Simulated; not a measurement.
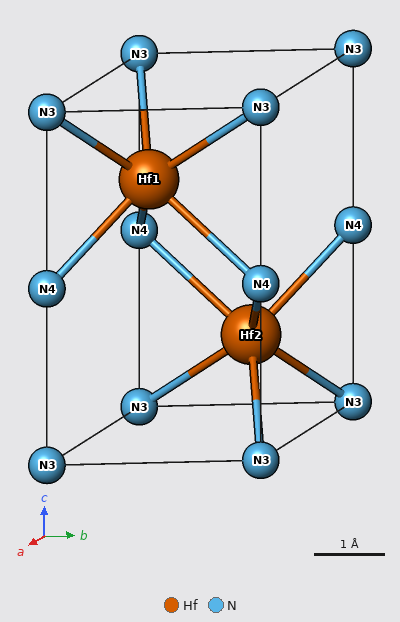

Figure 1. The starting structure (ball-and-stick view of the cell of the calculation, seen slightly off an axis; atoms are numbered from 1 in the order of the input). An atom can appear more than once, as a periodic image.

# Run report: HfN, geometry relaxation (part 1 of 2)

The run: geometry relaxation of HfN (P6₃/mmc, 4 atoms in the cell). Method and program: DFT LDA, scalar-relativistic, plane waves, PAW, no spin polarisation.

The structure derives from a Materials Project entry. It belongs to a series of runs on one base structure; here: relaxed at 7 GPa. Figures and captions count atoms from 1; the log counts them from 0 in places.

## Input
```yaml
crystal:
  lattice:
    - [3.1018540367, 0.0, 0.0]
    - [-1.5509270183, 2.6862843946, 0.0]
    - [0.0, 0.0, 5.3567400097]
  atoms:
    - { symbol: Hf, position: [0.6666666667, 0.3333333333, 0.75] }
    - { symbol: Hf, position: [0.3333333333, 0.6666666667, 0.25] }
    - { symbol: "N", position: [0.0, 0.0, 0.0] }
    - { symbol: "N", position: [0.0, 0.0, 0.5] }
basis:
  ecutwfc: 420
kpoints:
  mp_grid: { grid: [18, 18, 8] }
hamiltonian:
  xc: lda
scf:
  occupations: { method: fermi_dirac, width: 0.15 }
output:
  forces: true
  stress: true
  eigenvalues: true
relax:
  adjacent_minimum: "off"
  f_tol: 0.001
  max_steps: 60
  cell: { stress_tol: 0.02, p_target: 7.0 }
```

Launched with:
```bash
dft run input.yaml --threads 1 --pin off --max-ram 3072MiB --backend cpu --events-out ev --progress --plain --runs-dir out
```

## Output
```
band count auto-derived: 39 (N_el = 62.0; filled up to band 31; 38 by the electrons, moments and atoms)
Engine: dft, x86_64-unknown-linux-gnu
Pseudopotentials: kind: paw
Pseudopotential: Hf, paw, valence charge 26, recommended cutoff 420 eV (normal), Hf.paw
Pseudopotential: N, paw, valence charge 5, recommended cutoff 420 eV (normal), N.paw
Functional definition: SPW92
  exchange = slater_x
  correlation = pw_c
Crystal: 4 atoms, lattice volume = 44.635 Å³
Basis set: ecut = 420 eV, 893 PW (Γ)
Bands: 39, of which v1, the nominal top of the filled ones, is band 31 counted from 1 (30 counted from 0)
Symmetry: 24 space group operations
Space group: P63/mmc (ITA 194), of the structure as read, at distance tolerance 3.5e-5 Å
k-points: 185 of 2592
Non-local potential: Hf, projectors of the file, l = 0: 3, l = 1: 2, l = 2: 2, l = 3: 3
Non-local potential: N, projectors of the file, l = 0: 2, l = 1: 2, l = 2: 1
PAW form: soft (Blöchl's): semilocal exchange-correlation on the pseudo side does not see the compensation charge
PAW frozen core: Hf, regenerated for the run's functional, and the local potential with it (the file was generated under x = pbe(κ = 0.804, μ = 0.2195149727645171), c = pbe(β = 0.06672455060314922))
PAW frozen core: N, regenerated for the run's functional, and the local potential with it (the file was generated under x = pbe(κ = 0.804, μ = 0.2195149727645171), c = pbe(β = 0.06672455060314922))
PAW one-centre angular grid: Hf, 590 points (default); XC on 64 Gauss nodes
PAW one-centre angular grid: N, 110 points (default); XC on 64 Gauss nodes
Initial density: superposition of atomic densities (neutral atoms: chi_scale 0, normalization atom), corrected by the library's trained network
Initial wavefunctions: pseudopotential atomic-orbital guess
Functional: x = slater, c = lda
SCF iter   1: F=—  HF=-31709.218232 eV  |F-HF|=—  |Δ(HF+E_count)|=         —  Δρ=7.92e-3  dr2=2.09e-2  ethr=1.77e-3  ⟨swp⟩=5.0  Hψ=23168  notcnv=0  defer=2
preconditioner: auto → Kerker (q_TF=auto, 2.882 Å⁻¹)  [metal: Δε(μ)=0.012 eV  Ē_g=18.782 eV  σ=0.150 eV  W_gap=0.02  n_scr=22 (ndim 8)  ℏωp=42.3 eV  f_vac=0.000  D(μ)=0.89/eV (n_scr^D=2)]
SCF iter   2: F=—  HF=-31709.213764 eV  |F-HF|=—  |Δ(HF+E_count)|=   4.47e-3  Δρ=3.92e-3  dr2=3.99e-3  ethr=3.37e-5  ⟨swp⟩=2.5  Hψ=11676  notcnv=0  defer=2
SCF iter   3: F=—  HF=-31709.213127 eV  |F-HF|=—  |Δ(HF+E_count)|=   6.37e-4  Δρ=1.49e-3  dr2=8.83e-4  ethr=6.43e-6  ⟨swp⟩=2.0  Hψ=9962  notcnv=0  defer=2
SCF iter   4: F=—  HF=-31709.212784 eV  |F-HF|=—  |Δ(HF+E_count)|=   3.43e-4  Δρ=6.08e-4  dr2=1.65e-4  ethr=1.42e-6  ⟨swp⟩=2.0  Hψ=12825  notcnv=0  defer=2
SCF iter   5: F=—  HF=-31709.212742 eV  |F-HF|=—  |Δ(HF+E_count)|=   4.21e-5  Δρ=2.26e-4  dr2=2.23e-5  ethr=2.66e-7  ⟨swp⟩=2.0  Hψ=11224  notcnv=0  defer=2
SCF iter   6: F=—  HF=-31709.212729 eV  |F-HF|=—  |Δ(HF+E_count)|=   1.22e-5  Δρ=4.01e-5  dr2=5.45e-7  ethr=3.60e-8  ⟨swp⟩=2.0  Hψ=12118  notcnv=0  defer=2
SCF iter   7: F=-31709.212729 eV  HF=-31709.212729 eV  |F-HF|=6.61e-8  |Δ(HF+E_count)|=   3.27e-8  Δρ=9.12e-6  dr2=3.84e-8  ethr=1.61e-10  ⟨swp⟩=8.3  Hψ=34932  notcnv=0
SCF 1 converged in 7 iterations: F = -31709.212729 eV  dr2 = 3.84e-8
  greatest PAW one-centre occupation: 0.998 electrons in one spin orbital (limit 2), on the Hf atom at site 1 (counted from 0), in its partial waves of l = 3
relax step   1: F+E_penalty+E_count = -31709.21272932 eV  Δ(F+E_penalty+E_count) = +0.000e0 eV  max|allowed force component| = 6.245e-17 eV/Å  Δτ_max = 0.0000 Å  P = +0.006 GPa  Ω = 44.635 Å³  (7 SCF iters, dr2 threshold 1.00e-7 eV, accepted)
Crystal: 4 atoms, lattice volume = 43.096 Å³
Basis set: ecut = 420 eV, 845 PW (Γ)
Initial density: handed on by an earlier stage of this run
Initial wavefunctions: those handed on with the density
iter 1 solved again at ethr=1.75e-5 eV; its pass at ethr=3.10e-3 eV (dr2=1.08e-2 eV) is discarded
SCF iter   1: F=—  HF=-31709.167701 eV  |F-HF|=—  |Δ(HF+E_count)|=         —  Δρ=5.29e-3  dr2=1.13e-2  ethr=1.75e-5  ⟨swp⟩=1.2  Hψ=32179  notcnv=0
preconditioner: auto → Kerker (q_TF=auto, 2.899 Å⁻¹)  [metal: Δε(μ)=0.033 eV  Ē_g=18.886 eV  σ=0.150 eV  W_gap=0.05  n_scr=22 (ndim 8)  ℏωp=43.1 eV  f_vac=0.000  D(μ)=0.88/eV (n_scr^D=2)]
SCF iter   2: F=—  HF=-31709.165008 eV  |F-HF|=—  |Δ(HF+E_count)|=   2.69e-3  Δρ=1.26e-3  dr2=6.26e-4  ethr=1.75e-5  ⟨swp⟩=2.0  Hψ=11401  notcnv=0
SCF iter   3: F=—  HF=-31709.164931 eV  |F-HF|=—  |Δ(HF+E_count)|=   7.67e-5  Δρ=6.02e-4  dr2=1.39e-4  ethr=1.01e-6  ⟨swp⟩=2.0  Hψ=12857  notcnv=0
SCF iter   4: F=—  HF=-31709.164923 eV  |F-HF|=—  |Δ(HF+E_count)|=   8.15e-6  Δρ=3.87e-4  dr2=6.72e-5  ethr=2.24e-7  ⟨swp⟩=2.0  Hψ=11655  notcnv=0
SCF iter   5: F=—  HF=-31709.164886 eV  |F-HF|=—  |Δ(HF+E_count)|=   3.71e-5  Δρ=7.25e-5  dr2=2.40e-6  ethr=1.08e-7  ⟨swp⟩=2.0  Hψ=12387  notcnv=0
SCF iter   6: F=—  HF=-31709.164889 eV  |F-HF|=—  |Δ(HF+E_count)|=   3.17e-6  Δρ=3.46e-5  dr2=4.93e-7  ethr=6.45e-10  ⟨swp⟩=6.6  Hψ=36323  notcnv=0
SCF iter   7: F=-31709.164889 eV  HF=-31709.164889 eV  |F-HF|=1.15e-8  |Δ(HF+E_count)|=   3.49e-7  Δρ=6.88e-6  dr2=1.92e-8  ethr=6.45e-10  ⟨swp⟩=5.3  Hψ=29576  notcnv=0
SCF 2 converged in 7 iterations: F = -31709.164889 eV  dr2 = 1.92e-8
relax step   2: F+E_penalty+E_count = -31709.16488875 eV  Δ(F+E_penalty+E_count) = +4.784e-2 eV  max|allowed force component| = 1.527e-16 eV/Å  Δτ_max = 0.0000 Å  P = +11.303 GPa  Ω = 43.096 Å³  energy of the carried Pulay correction = +6.255e-3 eV  (7 SCF iters, dr2 threshold 4.00e-7 eV, accepted)
Crystal: 4 atoms, lattice volume = 43.639 Å³
iter 1 solved again at ethr=2.49e-6 eV; its pass at ethr=3.10e-3 eV (dr2=1.54e-3 eV) is discarded
SCF iter   1: F=—  HF=-31709.194513 eV  |F-HF|=—  |Δ(HF+E_count)|=         —  Δρ=2.04e-3  dr2=1.57e-3  ethr=2.49e-6  ⟨swp⟩=1.3  Hψ=32401  notcnv=0
preconditioner: auto → Kerker (q_TF=auto, 2.893 Å⁻¹)  [metal: Δε(μ)=0.044 eV  Ē_g=18.854 eV  σ=0.150 eV  W_gap=0.07  n_scr=22 (ndim 8)  ℏωp=42.8 eV  f_vac=0.000  D(μ)=0.85/eV (n_scr^D=2)]
SCF iter   2: F=—  HF=-31709.194146 eV  |F-HF|=—  |Δ(HF+E_count)|=   3.67e-4  Δρ=6.81e-4  dr2=1.60e-4  ethr=2.49e-6  ⟨swp⟩=2.0  Hψ=11352  notcnv=0
SCF iter   3: F=—  HF=-31709.194121 eV  |F-HF|=—  |Δ(HF+E_count)|=   2.46e-5  Δρ=3.23e-4  dr2=4.38e-5  ethr=2.58e-7  ⟨swp⟩=2.0  Hψ=10951  notcnv=0
SCF iter   4: F=—  HF=-31709.194116 eV  |F-HF|=—  |Δ(HF+E_count)|=   5.21e-6  Δρ=1.72e-4  dr2=1.31e-5  ethr=7.07e-8  ⟨swp⟩=2.0  Hψ=12764  notcnv=0
SCF iter   5: F=—  HF=-31709.194104 eV  |F-HF|=—  |Δ(HF+E_count)|=   1.18e-5  Δρ=5.27e-5  dr2=7.98e-7  ethr=2.12e-8  ⟨swp⟩=2.0  Hψ=12611  notcnv=0
SCF iter   6: F=-31709.194104 eV  HF=-31709.194105 eV  |F-HF|=1.65e-7  |Δ(HF+E_count)|=   4.22e-7  Δρ=1.57e-5  dr2=1.06e-7  ethr=6.45e-10  ⟨swp⟩=6.0  Hψ=33680  notcnv=0
SCF 3 converged in 6 iterations: F = -31709.194104 eV  dr2 = 1.06e-7
relax step   3: F+E_penalty+E_count = -31709.19410444 eV  Δ(F+E_penalty+E_count) = -2.922e-2 eV  max|allowed force component| = 7.170e-17 eV/Å  Δτ_max = 0.0000 Å  P = +7.118 GPa  Ω = 43.639 Å³  energy of the carried Pulay correction = +4.041e-3 eV  (6 SCF iters, dr2 threshold 4.00e-7 eV, accepted)
Crystal: 4 atoms, lattice volume = 43.679 Å³
iter 1 solved again at ethr=1.11e-7 eV; its pass at ethr=3.10e-3 eV (dr2=6.86e-5 eV) is discarded
SCF iter   1: F=—  HF=-31709.196656 eV  |F-HF|=—  |Δ(HF+E_count)|=         —  Δρ=5.30e-4  dr2=7.83e-5  ethr=1.11e-7  ⟨swp⟩=2.9  Hψ=32853  notcnv=0
preconditioner: auto → Kerker (q_TF=auto, 2.892 Å⁻¹)  [metal: Δε(μ)=0.019 eV  Ē_g=18.844 eV  σ=0.150 eV  W_gap=0.03  n_scr=22 (ndim 8)  ℏωp=42.8 eV  f_vac=0.000  D(μ)=0.87/eV (n_scr^D=2)]
SCF iter   2: F=—  HF=-31709.196639 eV  |F-HF|=—  |Δ(HF+E_count)|=   1.72e-5  Δρ=2.88e-4  dr2=2.51e-5  ethr=1.11e-7  ⟨swp⟩=2.0  Hψ=8115  notcnv=0
SCF iter   3: F=—  HF=-31709.196630 eV  |F-HF|=—  |Δ(HF+E_count)|=   8.92e-6  Δρ=7.78e-5  dr2=3.30e-6  ethr=4.06e-8  ⟨swp⟩=2.6  Hψ=11459  notcnv=0
SCF iter   4: F=—  HF=-31709.196629 eV  |F-HF|=—  |Δ(HF+E_count)|=   1.12e-6  Δρ=2.92e-5  dr2=2.63e-7  ethr=6.45e-10  ⟨swp⟩=4.2  Hψ=34199  notcnv=0
SCF iter   5: F=-31709.196629 eV  HF=-31709.196629 eV  |F-HF|=4.43e-8  |Δ(HF+E_count)|=   2.09e-7  Δρ=1.76e-5  dr2=6.85e-8  ethr=4.24e-10  ⟨swp⟩=5.1  Hψ=28086  notcnv=0
SCF 4 converged in 5 iterations: F = -31709.196629 eV  dr2 = 6.85e-8
relax step   4: F+E_penalty+E_count = -31709.19662880 eV  Δ(F+E_penalty+E_count) = -2.524e-3 eV  max|allowed force component| = 9.252e-17 eV/Å  Δτ_max = 0.0000 Å  P = +6.801 GPa  Ω = 43.679 Å³  energy of the carried Pulay correction = +3.866e-3 eV  (5 SCF iters, dr2 threshold 4.00e-7 eV, accepted)
Crystal: 4 atoms, lattice volume = 43.653 Å³
iter 1 solved again at ethr=8.72e-9 eV; its pass at ethr=3.10e-3 eV (dr2=5.40e-6 eV) is discarded
SCF iter   1: F=—  HF=-31709.195645 eV  |F-HF|=—  |Δ(HF+E_count)|=         —  Δρ=1.27e-4  dr2=5.41e-6  ethr=8.72e-9  ⟨swp⟩=2.3  Hψ=30891  notcnv=0
preconditioner: auto → Kerker (q_TF=auto, 2.893 Å⁻¹)  [metal: Δε(μ)=0.016 eV  Ē_g=18.846 eV  σ=0.150 eV  W_gap=0.03  n_scr=22 (ndim 8)  ℏωp=42.8 eV  f_vac=0.000  D(μ)=0.87/eV (n_scr^D=2)]
SCF iter   2: F=—  HF=-31709.195644 eV  |F-HF|=—  |Δ(HF+E_count)|=   1.26e-6  Δρ=4.94e-5  dr2=6.01e-7  ethr=8.72e-9  ⟨swp⟩=2.0  Hψ=11304  notcnv=0
SCF iter   3: F=-31709.195643 eV  HF=-31709.195643 eV  |F-HF|=6.24e-8  |Δ(HF+E_count)|=   1.28e-7  Δρ=1.97e-5  dr2=1.16e-7  ethr=6.45e-10  ⟨swp⟩=5.1  Hψ=28763  notcnv=0
SCF 5 converged in 3 iterations: F = -31709.195643 eV  dr2 = 1.16e-7
relax step   5: F+E_penalty+E_count = -31709.19564334 eV  Δ(F+E_penalty+E_count) = +9.855e-4 eV  max|allowed force component| = 1.110e-16 eV/Å  Δτ_max = 0.0000 Å  P = +6.997 GPa  Ω = 43.653 Å³  energy of the carried Pulay correction = +3.974e-3 eV  (3 SCF iters, dr2 threshold 4.00e-7 eV, accepted)
Initial wavefunctions: pseudopotential atomic-orbital guess (no wavefunctions were taken with the density)
iter 1 solved again at ethr=6.40e-9 eV; its pass at ethr=3.10e-3 eV (dr2=3.97e-6 eV) is discarded
SCF iter   1: F=—  HF=-31709.191994 eV  |F-HF|=—  |Δ(HF+E_count)|=         —  Δρ=1.47e-4  dr2=1.55e-6  ethr=6.40e-9  ⟨swp⟩=4.1  Hψ=47563  notcnv=0
SCF iter   2: F=—  HF=-31709.191994 eV  |F-HF|=—  |Δ(HF+E_count)|=   1.34e-7  Δρ=7.57e-5  dr2=4.32e-7  ethr=2.50e-9  ⟨swp⟩=2.0  Hψ=11466  notcnv=0
SCF iter   3: F=—  HF=-31709.191994 eV  |F-HF|=—  |Δ(HF+E_count)|=   5.37e-8  Δρ=3.57e-5  dr2=1.03e-7  ethr=6.97e-10  ⟨swp⟩=2.0  Hψ=9808  notcnv=0
SCF iter   4: F=—  HF=-31709.191994 eV  |F-HF|=—  |Δ(HF+E_count)|=   1.21e-8  Δρ=4.51e-6  dr2=3.97e-9  ethr=1.67e-10  ⟨swp⟩=2.0  Hψ=10756  notcnv=0
SCF iter   5: F=—  HF=-31709.191994 eV  |F-HF|=—  |Δ(HF+E_count)|=   3.99e-9  Δρ=1.30e-6  dr2=7.41e-10  ethr=6.41e-12  ⟨swp⟩=2.0  Hψ=12983  notcnv=0
SCF iter   6: F=—  HF=-31709.191994 eV  |F-HF|=—  |Δ(HF+E_count)|=  1.60e-10  Δρ=2.32e-7  dr2=2.50e-11  ethr=1.19e-12  ⟨swp⟩=2.0  Hψ=12897  notcnv=0
SCF iter   7: F=—  HF=-31709.191994 eV  |F-HF|=—  |Δ(HF+E_count)|=  7.28e-12  Δρ=9.39e-8  dr2=3.51e-12  ethr=1.00e-12  ⟨swp⟩=6.3  Hψ=35978  notcnv=0
SCF iter   8: F=-31709.191994 eV  HF=-31709.191994 eV  |F-HF|=7.28e-12  |Δ(HF+E_count)|=    0.00e0  Δρ=3.05e-8  dr2=2.63e-13  ethr=1.00e-12  ⟨swp⟩=5.7  Hψ=33014  notcnv=0
SCF 6 converged in 8 iterations: F = -31709.191994 eV  dr2 = 2.63e-13
relax step   6: F+E_penalty+E_count = -31709.19199413 eV  Δ(F+E_penalty+E_count) = +3.649e-3 eV  max|allowed force component| = 1.110e-16 eV/Å  Δτ_max = 0.0000 Å  P = +6.899 GPa  Ω = 43.653 Å³  stress off target by 1.04e-1 GPa  SCF on the basis re-selected at this cell (its energy is not comparable with the rows above)  (8 SCF iters)
basis re-selected at this cell: Δ(F+E_penalty+E_count) = +3.649e-3 eV, ΔP = -0.099 GPa vs the last step (what re-selecting the basis moved, of the pressure what is left beyond the Pulay correction that the steps carried, after the strain that the cell walked since its last selection, with what the two solves' SCF thresholds leave and, on support functions, any second-order correction that the steps lacked; it is no measure of the basis error at this ecutwfc). This SCF's stress stands 1.04e-1 GPa from its target on what of the cell is left free (relax.cell.stress_tol is 2.00e-2 GPa) and its largest allowed force component is 1.11e-16 eV/Å (relax.f_tol is 1.00e-3 eV/Å): not within both, so this SCF does not close the relaxation
Crystal: 4 atoms, lattice volume = 43.640 Å³
iter 1 solved again at ethr=1.61e-9 eV; its pass at ethr=3.10e-3 eV (dr2=9.98e-7 eV) is discarded
SCF iter   1: F=—  HF=-31709.191469 eV  |F-HF|=—  |Δ(HF+E_count)|=         —  Δρ=4.76e-5  dr2=9.36e-7  ethr=1.61e-9  ⟨swp⟩=2.1  Hψ=30331  notcnv=0
preconditioner: auto → Kerker (q_TF=auto, 2.893 Å⁻¹)  [metal: Δε(μ)=0.016 eV  Ē_g=18.847 eV  σ=0.150 eV  W_gap=0.03  n_scr=22 (ndim 8)  ℏωp=42.8 eV  f_vac=0.000  D(μ)=0.87/eV (n_scr^D=2)]
SCF iter   2: F=—  HF=-31709.191469 eV  |F-HF|=—  |Δ(HF+E_count)|=   2.24e-7  Δρ=1.09e-5  dr2=4.85e-8  ethr=1.51e-9  ⟨swp⟩=2.0  Hψ=11406  notcnv=0
SCF iter   3: F=-31709.191469 eV  HF=-31709.191469 eV  |F-HF|=4.35e-9  |Δ(HF+E_count)|=   5.76e-9  Δρ=5.24e-6  dr2=1.05e-8  ethr=4.33e-11  ⟨swp⟩=4.9  Hψ=28022  notcnv=0
SCF 7 converged in 3 iterations: F = -31709.191469 eV  dr2 = 1.05e-8
relax step   7: F+E_penalty+E_count = -31709.19146920 eV  Δ(F+E_penalty+E_count) = +5.249e-4 eV  max|allowed force component| = 1.272e-16 eV/Å  Δτ_max = 0.0000 Å  P = +6.999 GPa  Ω = 43.640 Å³  energy of the carried Pulay correction = +5.652e-5 eV  (3 SCF iters, dr2 threshold 2.68e-8 eV, accepted)
iter 1 solved again at ethr=9.52e-9 eV; its pass at ethr=3.10e-3 eV (dr2=5.91e-6 eV) is discarded
SCF iter   1: F=—  HF=-31709.191421 eV  |F-HF|=—  |Δ(HF+E_count)|=         —  Δρ=5.69e-6  dr2=1.04e-8  ethr=9.52e-9  ⟨swp⟩=4.0  Hψ=46700  notcnv=0
SCF iter   2: F=—  HF=-31709.191421 eV  |F-HF|=—  |Δ(HF+E_count)|=   1.40e-8  Δρ=4.00e-6  dr2=6.53e-9  ethr=1.67e-11  ⟨swp⟩=2.6  Hψ=13625  notcnv=0
SCF iter   3: F=—  HF=-31709.191421 eV  |F-HF|=—  |Δ(HF+E_count)|=   1.04e-9  Δρ=1.16e-6  dr2=5.69e-10  ethr=1.05e-11  ⟨swp⟩=2.1  Hψ=11366  notcnv=0
SCF iter   4: F=—  HF=-31709.191421 eV  |F-HF|=—  |Δ(HF+E_count)|=  9.82e-10  Δρ=4.01e-7  dr2=6.70e-11  ethr=1.00e-12  ⟨swp⟩=2.1  Hψ=12969  notcnv=0
SCF iter   5: F=—  HF=-31709.191421 eV  |F-HF|=—  |Δ(HF+E_count)|=  6.91e-11  Δρ=2.43e-7  dr2=2.73e-11  ethr=1.00e-12  ⟨swp⟩=2.0  Hψ=7614  notcnv=0
SCF iter   6: F=-31709.191421 eV  HF=-31709.191421 eV  |F-HF|=1.09e-11  |Δ(HF+E_count)|=  3.64e-12  Δρ=1.22e-7  dr2=4.73e-12  ethr=1.00e-12  ⟨swp⟩=5.3  Hψ=37498  notcnv=0
SCF 8 converged in 6 iterations: F = -31709.191421 eV  dr2 = 4.73e-12
relax step   8: F+E_penalty+E_count = -31709.19142103 eV  Δ(F+E_penalty+E_count) = +4.817e-5 eV  max|allowed force component| = 6.708e-17 eV/Å  Δτ_max = 0.0000 Å  P = +6.998 GPa  Ω = 43.640 Å³  stress off target by 1.96e-3 GPa  SCF on the basis re-selected at this cell (its energy is not comparable with the rows above)  (6 SCF iters)
```

Cost: the LDA cell relaxation behind this (4 atoms in its input) took 4.3 min on one thread of Intel Xeon at 2.5 GHz (Skylake/Cascade Lake), with a peak memory of 0.54 GiB. The host was shared, so the time is rough. The program was a development build.
